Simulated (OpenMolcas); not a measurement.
Ni³⁺: multiconfigurational calculation

System: Ni³⁺, among 6 point charges of −2.2 e at 1.96 Å, trigonal antiprism (D3d), axial distortion 1.15, whose field is part of the energies.
Method: state-averaged CASSCF, active space 7 electrons in the shell 3d, basis ANO-RCC-VDZP, DKH2 scalar Hamiltonian, spin-orbit coupling by RASSI with atomic mean-field integrals (OpenMolcas).

**Output (extracts)**
```
--- SEWARD ---
Basis set label: NI.ANO-RCC...5S4P2D1F.

      Electronic valence basis set:
      ------------------
      Associated Effective Charge  28.000000 au
      Associated Actual Charge     28.000000 au
      Nuclear Model: Point charge

      Shell  nPrim  nBasis  Cartesian Spherical Contaminant
         s      21       5        X
         p      15       4        X
         d      10       2                 X
         f       6       1                 X
                  Relativistic Douglas-Kroll-Hess integrals:
                    - DKH order of Hamiltonian: 2
                    - DKH order of Properties : 0
                  Atomic mean-field integrals
--- RASSCF ---
Wave function specifications:
      -----------------------------

      Number of closed shell electrons          18
      Number of electrons in active shells       7
      Max number of holes in RAS1 space          0
      Max nr of electrons in RAS3 space          0
      Number of inactive orbitals                9
      Number of active orbitals                  5
      Number of secondary orbitals              20
      Spin quantum number                      1.5
      State symmetry                             1
Orbital specifications:
      -----------------------

      Symmetry species                           1   2
                                                ag  au
      Frozen orbitals                            0   0
      Inactive orbitals                          3   6
      Active orbitals                            5   0
      RAS1 orbitals                              0   0
      RAS2 orbitals                              5   0
      RAS3 orbitals                              0   0
      Secondary orbitals                         7  13
      Deleted orbitals                           0   0
      Number of basis functions                 15  19
      Number of CSFs                            10
      Number of root(s) required                10
      Iter CI   SX   CI       RASSCF       Energy    max ROT     max BLB   max BLB  Level Ln srch  Step   QN
          iter iter root      energy       change     param      element    value   shift minimum  type update
 Nr of preliminary CI iterations:   1
      Total energies have been shifted. Add                -1000.00 au
        1   1    7    0  -527.22760167    0.00E+00   1.63E-01*   8  15 1  6.44E-01*  0.00   0.00    SX    NO
        2   1    8    0  -527.53478863   -3.07E-01* -7.05E-02    6  12 2  4.33E-01*  0.51   0.00    SX    NO
        3   1    7    0  -527.60310660   -6.83E-02*  3.71E-02    4  10 2 -1.62E-01*  0.23   0.00    SX    NO
        4   1    7    0  -527.61462221   -1.15E-02* -2.37E-02    6  12 2  1.06E-01*  0.37   0.00    SX    NO
        5   1    7    0  -527.61956210   -4.94E-03* -8.03E-03    4  10 2 -6.14E-02*  0.28   0.64    QN   YES
        6   1    6    0  -527.62199359   -2.43E-03* -1.46E-03    4  10 2 -1.52E-03*  0.31   1.02    QN   YES
        7   1    5    0  -527.62199872   -5.14E-06* -8.85E-04    6  10 1  6.18E-04*  0.31   1.61    LS   YES
        8   1    6    0  -527.62199958   -8.53E-07*  4.20E-04    6  12 2  7.23E-04*  0.31   1.00    QN   YES
        9   1    5    0  -527.62199992   -3.43E-07* -1.34E-04    6  12 2  1.38E-04*  0.31   1.21    QN   YES
       10   1    4    0  -527.62199993   -1.55E-08* -1.88E-05    6  13 1  1.54E-05   0.31   1.08    QN   YES
       11   1    4    0  -527.62199993   -4.84E-10  -3.70E-06    6  13 1  5.08E-06   0.31   1.25    QN   YES
      Convergence after 11 iterations
       12   1    4    0  -527.62199993   -2.61E-11  -3.70E-06    6  12 2 -5.53E-07   0.31   1.25    QN   YES
      Natural orbitals and occupation numbers for root  1
      sym 1:   1.096317   1.000000   1.903683   1.096317   1.903683
      Natural orbitals and occupation numbers for root  2
      sym 1:   1.096318   1.903682   1.000000   1.903682   1.096318
      Natural orbitals and occupation numbers for root  3
      sym 1:   1.008375   1.991625   1.000000   1.991625   1.008375
::    RASSCF root number  1 Total energy:  -1527.66507647
::    RASSCF root number  2 Total energy:  -1527.66507647
::    RASSCF root number  3 Total energy:  -1527.66445522
::    RASSCF root number  4 Total energy:  -1527.65152335
::    RASSCF root number  5 Total energy:  -1527.65152334
::    RASSCF root number  6 Total energy:  -1527.63967285
::    RASSCF root number  7 Total energy:  -1527.63008888
::    RASSCF root number  8 Total energy:  -1527.56277136
::    RASSCF root number  9 Total energy:  -1527.56277132
::    RASSCF root number 10 Total energy:  -1527.52704007
--- RASSCF ---
Wave function specifications:
      -----------------------------

      Number of closed shell electrons          18
      Number of electrons in active shells       7
      Max number of holes in RAS1 space          0
      Max nr of electrons in RAS3 space          0
      Number of inactive orbitals                9
      Number of active orbitals                  5
      Number of secondary orbitals              20
      Spin quantum number                      0.5
      State symmetry                             1
Orbital specifications:
      -----------------------

      Symmetry species                           1   2
                                                ag  au
      Frozen orbitals                            0   0
      Inactive orbitals                          3   6
      Active orbitals                            5   0
      RAS1 orbitals                              0   0
      RAS2 orbitals                              5   0
      RAS3 orbitals                              0   0
      Secondary orbitals                         7  13
      Deleted orbitals                           0   0
      Number of basis functions                 15  19
      Number of CSFs                            40
      Number of root(s) required                40
      Iter CI   SX   CI       RASSCF       Energy    max ROT     max BLB   max BLB  Level Ln srch  Step   QN
          iter iter root      energy       change     param      element    value   shift minimum  type update
 Nr of preliminary CI iterations:   1
      Total energies have been shifted. Add                -1000.00 au
        1   1    6    0  -527.48278713    0.00E+00  -5.44E-03    8  15 1 -1.86E-02*  0.31   0.00    SX    NO
        2   1    7    0  -527.48308975   -3.03E-04*  1.98E-03    6  10 2 -1.47E-02*  0.29   0.00    SX    NO
        3   1    6    0  -527.48314765   -5.79E-05*  1.51E-03    4  12 2  6.13E-03*  0.30   0.00    SX    NO
        4   1    6    0  -527.48316762   -2.00E-05*  8.75E-04    6  10 2 -4.39E-03*  0.30   0.00    SX    NO
        5   1    6    0  -527.48317505   -7.43E-06*  3.42E-04    4  12 2  2.59E-03*  0.30   0.62    QN   YES
        6   1    5    0  -527.48317967   -4.61E-06* -1.93E-05    6  10 1  1.55E-05   0.30   1.00    QN   YES
        7   1    4    0  -527.48317967   -1.70E-09  -1.94E-05    6  10 1  7.89E-06   0.30   1.78    QN   YES
      Convergence after  7 iterations
        8   1    4    0  -527.48317967   -5.01E-10  -1.94E-05    4  12 2  1.92E-06   0.30   1.78    QN   YES
      Natural orbitals and occupation numbers for root  1
      sym 1:   0.378886   1.068398   1.872831   1.894967   1.784918
      Natural orbitals and occupation numbers for root  2
      sym 1:   0.382020   1.061051   1.815805   1.835663   1.905461
      Natural orbitals and occupation numbers for root  3
      sym 1:   1.052088   1.690398   1.421730   1.584673   1.251112
::    RASSCF root number  1 Total energy:  -1527.56965564
::    RASSCF root number  2 Total energy:  -1527.56965563
::    RASSCF root number  3 Total energy:  -1527.56302101
::    RASSCF root number  4 Total energy:  -1527.56302101
::    RASSCF root number  5 Total energy:  -1527.56170971
::    RASSCF root number  6 Total energy:  -1527.56069325
::    RASSCF root number  7 Total energy:  -1527.55722289
::    RASSCF root number  8 Total energy:  -1527.55722288
::    RASSCF root number  9 Total energy:  -1527.55059924
::    RASSCF root number 10 Total energy:  -1527.54438007
::    RASSCF root number 11 Total energy:  -1527.54438006
::    RASSCF root number 12 Total energy:  -1527.53614462
::    RASSCF root number 13 Total energy:  -1527.53614460
::    RASSCF root number 14 Total energy:  -1527.53261126
::    RASSCF root number 15 Total energy:  -1527.52323232
::    RASSCF root number 16 Total energy:  -1527.52214996
::    RASSCF root number 17 Total energy:  -1527.52214995
::    RASSCF root number 18 Total energy:  -1527.51897022
::    RASSCF root number 19 Total energy:  -1527.51625791
::    RASSCF root number 20 Total energy:  -1527.51625790
::    RASSCF root number 21 Total energy:  -1527.51128979
::    RASSCF root number 22 Total energy:  -1527.50806700
::    RASSCF root number 23 Total energy:  -1527.50806697
::    RASSCF root number 24 Total energy:  -1527.50404354
::    RASSCF root number 25 Total energy:  -1527.50404353
::    RASSCF root number 26 Total energy:  -1527.50325575
::    RASSCF root number 27 Total energy:  -1527.49793887
::    RASSCF root number 28 Total energy:  -1527.49793885
::    RASSCF root number 29 Total energy:  -1527.43130151
::    RASSCF root number 30 Total energy:  -1527.43080193
--- RASSI ---
SPIN-FREE ENERGIES:
  (Shifted by EMIN (a.u.) =      -1527.6650764719)

 SF State       Relative EMIN(au)   Rel lowest level(eV)    D:o, cm**(-1)      L_eff

     1             0.0000000000        0.0000000000              0.0000         2.9
     2             0.0000000023        0.0000000624              0.0005         2.9
     3             0.0006212544        0.0169051946            136.3496         3.0
     4             0.0135531191        0.3687991588           2974.5658         3.0
     5             0.0135531282        0.3687994053           2974.5678         3.0
     6             0.0254036197        0.6912677076           5575.4501         3.0
     7             0.0349875883        0.9520607792           7678.8880         3.0
    11             0.0954208359        2.5965332217          20942.4528         4.1
    12             0.0954208370        2.5965332522          20942.4530         4.1
    13             0.1020554624        2.7770706059          22398.5850         4.1
    14             0.1020554650        2.7770706762          22398.5856         4.1
     8             0.1023051097        2.7838638545          22453.3762         1.1
     9             0.1023051506        2.7838649670          22453.3852         1.1
    15             0.1033667649        2.8127529640          22686.3826         4.1
    16             0.1043832191        2.8404120930          22909.4685         4.0
    17             0.1078535866        2.9348456023          23671.1262         4.1
    18             0.1078535886        2.9348456563          23671.1266         4.1
    19             0.1144772306        3.1150841374          25124.8480         4.0
    20             0.1206964066        3.2843165384          26489.7993         4.3
    21             0.1206964087        3.2843165962          26489.7998         4.3
    22             0.1289318524        3.5084144339          28297.2708         3.9
    23             0.1289318704        3.5084149254          28297.2747         3.9
    24             0.1324652129        3.6045620723          29072.7538         2.4
    10             0.1380363998        3.7561617899          30295.4880         1.1
    25             0.1418441474        3.8597758812          31131.1920         3.8
    26             0.1429265148        3.8892285980          31368.7441         3.9
    27             0.1429265258        3.8892288978          31368.7466         3.9
    28             0.1461062497        3.9757535924          32066.6153         4.5
    29             0.1488185601        4.0495593195          32661.8986         4.2
    30             0.1488185687        4.0495595528          32661.9005         4.2
    31             0.1537866795        4.1847487365          33752.2748         3.7
    32             0.1570094698        4.2724453271          34459.5955         4.6
    33             0.1570095055        4.2724462975          34459.6033         4.6
    34             0.1610329326        4.3819293274          35342.6435         2.8
    35             0.1610329422        4.3819295893          35342.6456         2.8
    36             0.1618207228        4.4033661909          35515.5435         4.7
    37             0.1671376044        4.5480459087          36682.4641         2.8
    38             0.1671376182        4.5480462839          36682.4671         2.8
    39             0.2337749595        6.3613407172          51307.6731         3.0
    40             0.2342745445        6.3749351188          51417.3193         3.0
Eigenvalues of complex Hamiltonian:
   -----------------------------------
  (Shifted by EMIN (a.u.) =      -1527.6650764719)

 SO State       Relative EMIN(au)   Rel lowest level(eV)    D:o, cm**(-1)     J-value

     1            -0.0046115637        0.0000000000              0.0000         4.0
     2            -0.0046115637        0.0000000000              0.0000         4.0
     3            -0.0032603041        0.0367696488            296.5672         3.8
     4            -0.0032603041        0.0367696488            296.5672         3.8
     5            -0.0017069253        0.0790392379            637.4944         3.2
     6            -0.0017069253        0.0790392379            637.4944         3.2
     7            -0.0005746964        0.1098487578            885.9900         3.1
     8            -0.0005746964        0.1098487578            885.9900         3.1
     9             0.0020571252        0.1814642713           1463.6081         2.5
    10             0.0020571252        0.1814642713           1463.6081         2.5
    11             0.0033580225        0.2168634884           1749.1220         2.2
    12             0.0033580225        0.2168634884           1749.1220         2.2
    13             0.0125317759        0.4664940362           3762.5281         2.9
    14             0.0125317759        0.4664940362           3762.5281         2.9
    15             0.0132058946        0.4848377401           3910.4801         3.0
    16             0.0132058946        0.4848377401           3910.4801         3.0
    17             0.0144565852        0.5188707672           4184.9750         2.7
    18             0.0144565852        0.5188707672           4184.9750         2.7
    19             0.0157999237        0.5554248696           4479.8037         2.4
    20             0.0157999237        0.5554248696           4479.8037         2.4
    21             0.0236657986        0.7694662285           6206.1637         1.8
    22             0.0236657986        0.7694662285           6206.1637         1.8
    23             0.0254268623        0.8173872134           6592.6725         1.9
    24             0.0254268623        0.8173872134           6592.6725         1.9
    25             0.0355651063        1.0932628874           8817.7599         2.2
    26             0.0355651063        1.0932628874           8817.7599         2.2
    27             0.0368203023        1.1274185105           9093.2435         1.9
    28             0.0368203023        1.1274185105           9093.2435         1.9
    29             0.0931083236        2.6590935984          21447.0363         2.9
    30             0.0931083236        2.6590935984          21447.0363         2.9
    31             0.0950653247        2.7123463101          21876.5483         3.3
    32             0.0950653247        2.7123463101          21876.5483         3.3
    33             0.1002533851        2.8535206259          23015.1960         1.4
    34             0.1002533851        2.8535206259          23015.1960         1.4
    35             0.1005120827        2.8605601481          23071.9736         2.1
    36             0.1005120827        2.8605601481          23071.9736         2.1
    37             0.1008203248        2.8689478414          23139.6249         3.2
    38             0.1008203248        2.8689478414          23139.6249         3.2
    39             0.1015980083        2.8901096888          23310.3067         2.3
    40             0.1015980083        2.8901096888          23310.3067         2.3
    41             0.1018639056        2.8973451213          23368.6644         1.8
Weights of the five most important spin-orbit-free states for each spin-orbit state.

 SO State  Total energy (au)           Spin-free states, spin, and weights
 -------------------------------------------------------------------------------------------------------
    1        -0.004612       3 1.5  0.4138    2 1.5  0.2859    1 1.5  0.2859    4 1.5  0.0058    5 1.5  0.0058
    2        -0.004612       3 1.5  0.4138    2 1.5  0.2859    1 1.5  0.2859    4 1.5  0.0058    5 1.5  0.0058
    3        -0.003260       3 1.5  0.3953    1 1.5  0.2814    2 1.5  0.2814    4 1.5  0.0190    5 1.5  0.0190
    4        -0.003260       3 1.5  0.3953    1 1.5  0.2814    2 1.5  0.2814    4 1.5  0.0190    5 1.5  0.0190
    5        -0.001707       1 1.5  0.4576    2 1.5  0.4576    4 1.5  0.0370    5 1.5  0.0370    6 1.5  0.0052
    6        -0.001707       1 1.5  0.4576    2 1.5  0.4576    4 1.5  0.0370    5 1.5  0.0370    6 1.5  0.0052
    7        -0.000575       2 1.5  0.4600    1 1.5  0.4600    5 1.5  0.0272    4 1.5  0.0272    3 1.5  0.0228
    8        -0.000575       2 1.5  0.4600    1 1.5  0.4600    5 1.5  0.0272    4 1.5  0.0272    3 1.5  0.0228
    9         0.002057       3 1.5  0.5781    1 1.5  0.1848    2 1.5  0.1848    6 1.5  0.0175    4 1.5  0.0158
   10         0.002057       3 1.5  0.5781    1 1.5  0.1848    2 1.5  0.1848    6 1.5  0.0175    4 1.5  0.0158
   11         0.003358       3 1.5  0.5180    2 1.5  0.2097    1 1.5  0.2097    5 1.5  0.0298    4 1.5  0.0298
   12         0.003358       3 1.5  0.5180    2 1.5  0.2097    1 1.5  0.2097    5 1.5  0.0298    4 1.5  0.0298
```

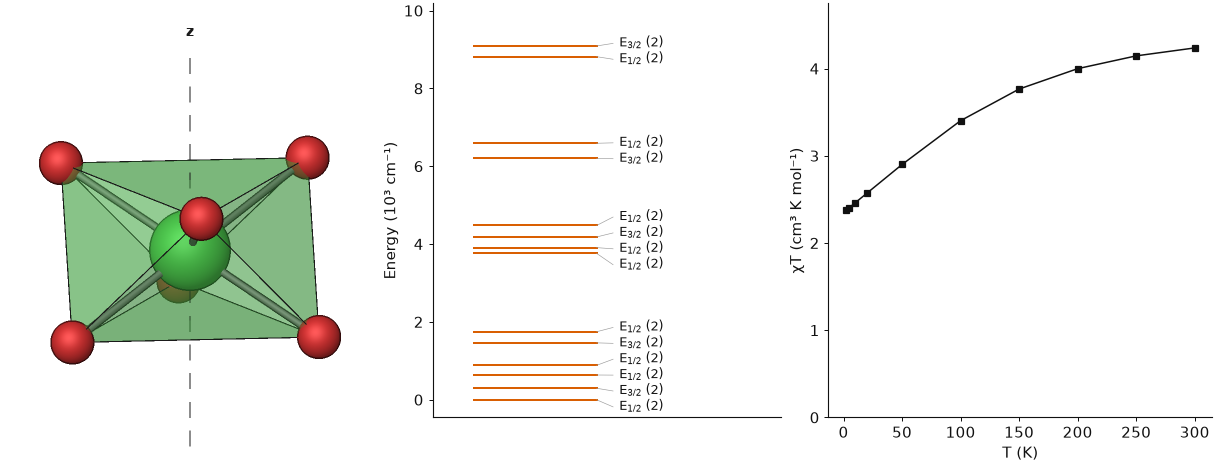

Figure 1. Ni³⁺ (3d⁷) among 6 point charges of −2.2 e at 1.96 Å, arranged as: trigonal antiprism (D3d), axial distortion 1.15, with its levels and susceptibility. Labels give the representation in O, Td, D4 or D3 as the site allows (double group for half-integer spin) where it could be assigned and, in brackets, the degeneracy; spin-free states, where drawn, share the zero of the spin-orbit levels. Powder susceptibility by Van Vleck's formula. The ground level is E₁/₂, a Kramers doublet, 100 % from states of spin multiplicity 4. Its principal g values are 1.79, 6.00 and 6.00, easy-plane. The next level lies at 297 cm⁻¹ (E₃/₂). χT is 2.37 cm³ K mol⁻¹ at 2 K and 4.24 at 300 K, an effective moment of 5.82 μB.

**Input file**
```
&GATEWAY
Coord
1

Ni 0.0 0.0 0.0
Basis=ANO-RCC-VDZP
Group=XYZ
NoMove
AngMom=0.0 0.0 0.0
AMFI
XField
3 Angstrom 0
0.000000 1.745533 0.891468 -2.200000
1.511676 -0.872766 0.891468 -2.200000
1.511676 0.872766 -0.891468 -2.200000
&SEWARD
&RASSCF
FileOrb=start.orb
Symmetry=1
Spin=4
nActEl=7 0 0
Inactive=3 6
Ras2=5 0
CIRoot=10 10 1
SDav=10
CIMx=300
Iter=120 100
PrWF=0.3
OrbListing=Nothing
MaxOrb=0
>>> COPY $Project.JobIph JOB001
&RASSCF
FileOrb=start.orb
Symmetry=1
Spin=2
nActEl=7 0 0
Inactive=3 6
Ras2=5 0
CIRoot=40 40 1
SDav=40
CIMx=300
Iter=120 100
PrWF=0.3
OrbListing=Nothing
MaxOrb=0
>>> COPY $Project.JobIph JOB002
&RASSI
NrOfJobIphs=2 10 40
1 2 3 4 5 6 7 8 9 10
1 2 3 4 5 6 7 8 9 10 11 12 13 14 15 16 17 18 19 20 21 22 23 24 25 26 27
28 29 30 31 32 33 34 35 36 37 38 39 40
IphNames
JOB001
JOB002
EJob
SpinOrbit
DIPRint=1.0
SOCoupling=1000.0
Subsets=2
Property=9
'ANGMOM' 1 'ANGMOM' 2 'ANGMOM' 3 'MLTPL  1' 1 'MLTPL  1' 2 'MLTPL  1' 3
'AMFI' 1 'AMFI' 2 'AMFI' 3
SOProperty=3
'ANGMOM' 1 'ANGMOM' 2 'ANGMOM' 3
```

The file start.orb holds starting orbitals from an earlier step. A driver script formed the levels outside the program, from RASSI's spin-orbit matrix and the active-space energies, averaged over the components of each term or state.

Run as:
```bash
OMP_NUM_THREADS=1 MOLCAS_MEM=1689 MOLCAS_PROJECT=a pymolcas a.inp > a.log  # once for each step of the input, in one work folder
```

**Key numbers**

- outcome: converged
- energy of the lowest spin-free term: −1527.66508 hartree
- energy of the lowest spin-orbit level: −1527.66969 hartree
- largest spread among components of a term: 0.0 cm⁻¹
- hardware: 1 thread of Intel Xeon (Sapphire Rapids), 10 GiB of memory available, shared host
- wall time: 10 s

**Remarks**

Without dynamic correlation the splittings between terms come out too large, often by 20 to 50 %. Caveats: point charges lack covalency, field too small at true ligand charges; small active space favours high spin, ground spin may be wrong.
